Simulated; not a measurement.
# Trigonal (grey) selenium under PBE: testing the Fermi-Dirac smearing, part 2 of 2

Aim: find which Fermi-Dirac smearing width is enough for energy and pressure. The geometry was relaxed under PBE beforehand and stays fixed; 7 values are run, from 0.01 to 1.0 eV. Wanted are the values from which on the energy stays within 10 and 1 meV/atom, and the pressure within 0.5 GPa, of the narrowest run. Within the series other settings stay, but some runs also write fields, which adds to their time. Spin polarisation is left out.

DFT PBE, plane waves with PAW, scalar-relativistic.

### 7 Run at 0.6 eV

The run at 0.6 eV.

input.yaml

```yaml
crystal:
  lattice:
    - [4.5203796332, 0.0, 0.0]
    - [-2.2601898166, 3.9147635971, 0.0]
    - [0.0, 0.0, 5.0453124951]
  atoms:
    - { symbol: Se, position: [0.2189274285, 0.0, 0.3333333333] }
    - { symbol: Se, position: [1.0, 0.2189274285, 0.6666666667] }
    - { symbol: Se, position: [0.7810725715, 0.7810725715, 0.0] }
hamiltonian:
  xc: pbe
  pseudopotentials:
    kind: paw
    paw:
      Se: "pseudopotentials/Se.paw"
basis:
  ecutwfc: 420
  fft_grid_basis: typed
kpoints:
  mp_grid: { grid: [8, 8, 6], shift: [0, 0, 0] }
magnetization:
  spin_polarized: false
scf:
  occupations: { method: fermi_dirac, width: 0.6 }
  lower_state_search: "off"
output:
  stress: true
```

On the command line:

```
dft run input.yaml --threads 1 --pin off --max-ram 3584MiB --backend cpu --events-out ev --progress --plain --runs-dir out
```

The log of the run:

```text
band count auto-derived: 36 (N_el = 48.0; filled up to band 24; 28 by the electrons, moments and atoms)
Engine: dft, x86_64-unknown-linux-gnu
Pseudopotentials: kind: paw
Pseudopotential: Se, paw, valence charge 16, recommended cutoff 420 eV (normal), <dir>
Functional definition: PBE
  parameter kappa = 0.804
  parameter beta = 0.06672455060314922
  exchange = pbe_x(kappa = kappa, mu = beta*pi^2/3)
  correlation = pbe_c(beta = beta)
Crystal: 3 atoms, lattice volume = 89.283 Å³
Basis set: ecut = 420 eV, 1787 PW (Γ)
Bands: 36, of which v1, the nominal top of the filled ones, is band 24 counted from 1 (23 counted from 0)
Symmetry: 6 space group operations
Space group: P3121 (ITA 152), of the structure as read, at distance tolerance 4.5e-5 Å
k-points: 50 of 384 (time reversal used)
Non-local potential: Se, projectors of the file, l = 0: 2, l = 1: 2, l = 2: 3, l = 3: 1
PAW form: soft (Blöchl's): semilocal exchange-correlation on the pseudo side does not see the compensation charge
PAW one-centre angular grid: Se, 590 points (default); XC on 64 Gauss nodes
Initial density: superposition of atomic densities (neutral atoms: chi_scale 0, normalization atom), corrected by the library's trained network
Initial wavefunctions: pseudopotential atomic-orbital guess
Functional: x = pbe(κ = 0.804, μ = 0.2195149727645171), c = pbe(β = 0.06672455060314922)
SCF iter   1: F=—  HF=-16407.743236 eV  |F-HF|=—  |Δ(HF+E_count)|=         —  Δρ=5.32e-3  dr2=1.87e-2  ethr=1.77e-3  ⟨swp⟩=6.7  Hψ=7674  notcnv=0
preconditioner: auto → LDOS  [metal: Δε(μ)=1.131 eV  Ē_g=13.887 eV  σ=0.600 eV  W_gap=0.44  n_scr=20 (ndim 8)  ℏωp=16.7 eV  f_vac=0.132  D(μ)=1.17/eV (n_scr^D=2)  β→1.0]
SCF iter   2: F=—  HF=-16407.740223 eV  |F-HF|=—  |Δ(HF+E_count)|=   3.01e-3  Δρ=1.78e-3  dr2=3.94e-3  ethr=3.89e-5  ⟨swp⟩=3.0  Hψ=4029  notcnv=0
SCF iter   3: F=—  HF=-16407.738742 eV  |F-HF|=—  |Δ(HF+E_count)|=   1.48e-3  Δρ=5.14e-4  dr2=3.85e-4  ethr=8.21e-6  ⟨swp⟩=2.0  Hψ=3046  notcnv=0
SCF iter   4: F=—  HF=-16407.738615 eV  |F-HF|=—  |Δ(HF+E_count)|=   1.27e-4  Δρ=7.76e-5  dr2=5.48e-6  ethr=8.03e-7  ⟨swp⟩=3.0  Hψ=3380  notcnv=0
SCF iter   5: F=—  HF=-16407.738618 eV  |F-HF|=—  |Δ(HF+E_count)|=   3.01e-6  Δρ=1.60e-5  dr2=2.34e-7  ethr=1.14e-8  ⟨swp⟩=2.0  Hψ=3184  notcnv=0
SCF iter   6: F=-16407.738618 eV  HF=-16407.738618 eV  |F-HF|=7.73e-9  |Δ(HF+E_count)|=   1.92e-7  Δρ=3.62e-6  dr2=1.06e-8  ethr=2.08e-10  ⟨swp⟩=4.9  Hψ=6321  notcnv=0
SCF 1 converged in 6 iterations: F = -16407.738618 eV  dr2 = 1.06e-8
SCF converged after 6 iterations
Free energy (F): -16407.738618 eV
Harris-Foulkes:  -16407.738618 eV  (|F-HF|=7.73e-9)
Internal energy: -16406.160706 eV  (E = F + TS)
E sigma→0 (E₀):  -16406.949662 eV
Entropy (-TS):   -1.577912 eV (-525.971 meV/atom)
Fermi energy:    6.254848 eV
--- Per-component energies (eV) ---
  E_band       = -1272.392329
  E_kinetic    = 351.311113
  E_local      = -8056.204758  (includes V_loc(G=0)·N_el)
  E_nonlocal   = -1783.301808
  E_hartree    = 3927.070491
  E_xc         = -309.991584
  E_vxc        = -290.837548  (∫ρ·V_xc dr)
  E_paw        = -5736.007535  (= ΣΔE_a)
  E_vpaw       = 652.500342  (= ΣTr[D̂ρ^β])
  E_aug_tail   = -0.001783  (compensation charges beyond the density's cutoff)
  E_ewald      = -4799.034841
  E_smearing   = -1.577912  (= −TS)
  E_closure    = 0.000000  (closes the sum)
  Σ components = -16407.738618   (vs F -16407.738618, Δ=0.00e0)
--- Stress (GPa, compression-positive) ---
        1.276631      -0.000000       0.000000
       -0.000000       1.276631      -0.000000
        0.000000      -0.000000       3.301087
  P = ⅓ Tr σ = 1.9514 GPa (19.514 kbar)
```

Wall time 15 s (1 thread of Intel Xeon Platinum 8259CL at 2.50GHz (Skylake/Cascade Lake), shared host); peak memory 0.57 GiB.

### 8 Run at 1.0 eV

The run at 1.0 eV.

input.yaml: that of step 7 with these lines changed.

```diff
@@ -23,3 +23,3 @@
 scf:
-  occupations: { method: fermi_dirac, width: 0.6 }
+  occupations: { method: fermi_dirac, width: 1.0 }
   lower_state_search: "off"
```

On the command line:

```
dft run input.yaml --threads 1 --pin off --max-ram 3584MiB --backend cpu --events-out ev --progress --plain --runs-dir out
```

The log of the run:

```text
band count auto-derived: 44 (N_el = 48.0; filled up to band 24; 28 by the electrons, moments and atoms)
[... 8 set-up lines as earlier in the session ...]
Crystal: 3 atoms, lattice volume = 89.283 Å³
Basis set: ecut = 420 eV, 1787 PW (Γ)
Bands: 44, of which v1, the nominal top of the filled ones, is band 24 counted from 1 (23 counted from 0)
[... 2 set-up lines as earlier in the session ...]
k-points: 50 of 384 (time reversal used)
[... 6 set-up lines as earlier in the session ...]
SCF iter   1: F=—  HF=-16409.360132 eV  |F-HF|=—  |Δ(HF+E_count)|=         —  Δρ=1.14e-2  dr2=8.29e-2  ethr=1.77e-3  ⟨swp⟩=7.7  Hψ=9884  notcnv=0
preconditioner: auto → LDOS  [metal: Δε(μ)=1.131 eV  Ē_g=17.104 eV  σ=1.000 eV  W_gap=0.28  n_scr=20 (ndim 8)  ℏωp=16.7 eV  f_vac=0.132  D(μ)=1.57/eV (n_scr^D=8)  β→1.0]
SCF iter   2: F=—  HF=-16409.341520 eV  |F-HF|=—  |Δ(HF+E_count)|=   1.86e-2  Δρ=3.09e-3  dr2=9.97e-3  ethr=1.73e-4  ⟨swp⟩=2.5  Hψ=3487  notcnv=0
SCF iter   3: F=—  HF=-16409.338347 eV  |F-HF|=—  |Δ(HF+E_count)|=   3.17e-3  Δρ=9.39e-4  dr2=1.18e-3  ethr=2.08e-5  ⟨swp⟩=2.0  Hψ=3480  notcnv=0
SCF iter   4: F=—  HF=-16409.337941 eV  |F-HF|=—  |Δ(HF+E_count)|=   4.06e-4  Δρ=1.49e-4  dr2=1.51e-5  ethr=2.45e-6  ⟨swp⟩=3.0  Hψ=3835  notcnv=0
SCF iter   5: F=—  HF=-16409.337965 eV  |F-HF|=—  |Δ(HF+E_count)|=   2.44e-5  Δρ=2.99e-5  dr2=7.47e-7  ethr=3.15e-8  ⟨swp⟩=2.2  Hψ=3587  notcnv=0
SCF iter   6: F=-16409.337966 eV  HF=-16409.337966 eV  |F-HF|=3.81e-8  |Δ(HF+E_count)|=   9.49e-7  Δρ=7.51e-6  dr2=6.23e-8  ethr=2.08e-10  ⟨swp⟩=5.0  Hψ=7191  notcnv=0
SCF 1 converged in 6 iterations: F = -16409.337966 eV  dr2 = 6.23e-8
SCF converged after 6 iterations
Free energy (F): -16409.337966 eV
Harris-Foulkes:  -16409.337966 eV  (|F-HF|=3.81e-8)
Internal energy: -16404.065851 eV  (E = F + TS)
E sigma→0 (E₀):  -16406.701909 eV
Entropy (-TS):   -5.272115 eV (-1757.372 meV/atom)
Fermi energy:    6.270461 eV
--- Per-component energies (eV) ---
  E_band       = -1269.270391
  E_kinetic    = 353.685781
  E_local      = -8057.373152  (includes V_loc(G=0)·N_el)
  E_nonlocal   = -1783.439701
  E_hartree    = 3927.978968
  E_xc         = -310.003749
  E_vxc        = -290.831253  (∫ρ·V_xc dr)
  E_paw        = -5735.877375  (= ΣΔE_a)
  E_vpaw       = 652.730537  (= ΣTr[D̂ρ^β])
  E_aug_tail   = -0.001782  (compensation charges beyond the density's cutoff)
  E_ewald      = -4799.034841
  E_smearing   = -5.272115  (= −TS)
  E_closure    = 0.000000  (closes the sum)
  Σ components = -16409.337966   (vs F -16409.337966, Δ=0.00e0)
--- Stress (GPa, compression-positive) ---
        4.367972      -0.000000       0.000000
        0.000000       4.367972      -0.000000
        0.000000      -0.000000       8.341911
  P = ⅓ Tr σ = 5.6926 GPa (56.926 kbar)
```

It took 19 s on 1 thread of Intel Xeon Platinum 8259CL at 2.50GHz (Skylake/Cascade Lake), shared host; peak memory 0.59 GiB.

### 9 Convergence table

Energies count from the run at 0.01 eV.

| smearing (eV) | F (meV/atom) | E(σ → 0) (meV/atom) | P (GPa) | SCF cycles | CPU time |
| --- | --- | --- | --- | --- | --- |
| 0.01 | 0.00 | 0.00 | -0.01 | 6 | 16 s |
| 0.03 | 0.00 | 0.00 | -0.01 | 6 | 14 s |
| 0.1 | -0.01 | 0.04 | -0.01 | 6 | 11 s |
| 0.2 | -1.60 | 2.87 | 0.03 | 6 | 12 s |
| 0.3 | -12.24 | 15.23 | 0.21 | 6 | 11 s |
| 0.6 | -167.01 | 95.98 | 1.95 | 6 | 15 s |
| 1.0 | -700.12 | 178.56 | 5.69 | 6 | 19 s |

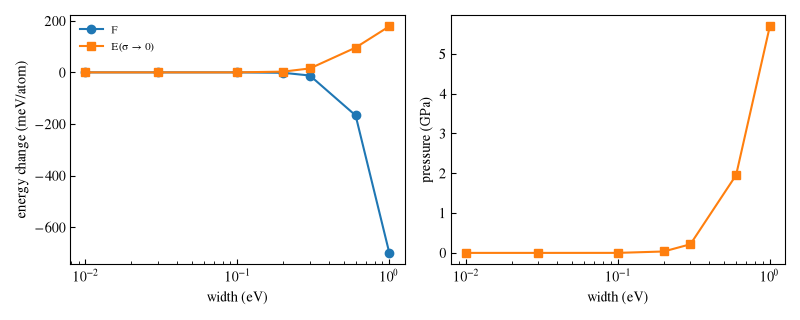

Energy and pressure against the Fermi-Dirac smearing width.

### 10 Outcome

This closing draws on all 2 parts.

```
                                    quantity         value
E(σ → 0) stays within 10 meV/atom of 0.01 eV  up to 0.2 eV
            E(σ → 0) stays within 1 meV/atom  up to 0.1 eV
               pressure stays within 0.5 GPa  up to 0.3 eV
                         pressure at 0.01 eV     -0.01 GPa
```

**Reading.** The far end, 1.0 eV, lies +178.6 meV/atom and +5.7 GPa from the yardstick. Over the range F shifts by -700.1 meV/atom, while E(σ → 0) shifts by +178.6. While the width stays far under the gap, it changes nothing. The cell taken over is 9 % larger than the measured one (27.26 Å³/atom, COD), which weighs on all values here.

The gaps are Kohn-Sham values of a semilocal functional, not quasiparticle or optical gaps. Such gaps usually fall short of the measured ones.
